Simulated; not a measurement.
# Relaxation around a Ca interstitial in CaLa₂S₄

A Ca interstitial in CaLa₂S₄, a crystal with space group I4̄2d: neutral, in a supercell of 57 atoms whose total spin moment was set to 2 μB. The atoms were relaxed with PBEsol.

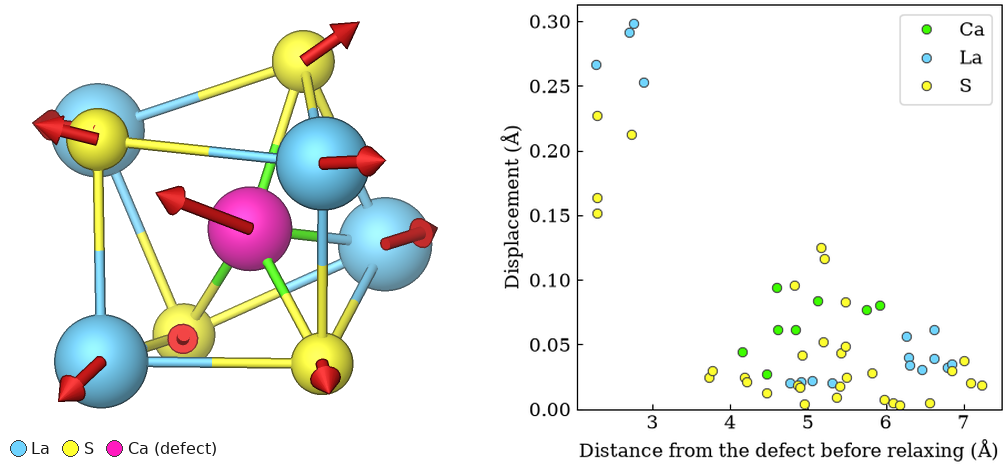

Left: the surroundings of the defect before relaxing, with arrows 4 times as long as the displacements. Right: how far each other atom moves.

The nearest neighbours of the Ca atom are one La and three S. Their distance from it grows from 2.28 to 2.64 Å on average. Three La and one S from farther out come as near as that, 2.52–2.91 Å away. Ca itself leaves the site's centre by 0.39 Å. The largest displacement of another atom is 0.30 Å; beyond 6.0 Å, half the shortest distance between a defect and its periodic image, no atom moves by more than 0.07 Å.

Cost of the run (relaxation of atoms, PBEsol, spin-polarised, Ca9La16S32, 57 atoms, k-mesh 1×1×1, cutoff 420 eV): 6.8 min of wall time on 4 threads of Intel Xeon Platinum 8375C at 2.90GHz (Ice Lake), shared host.
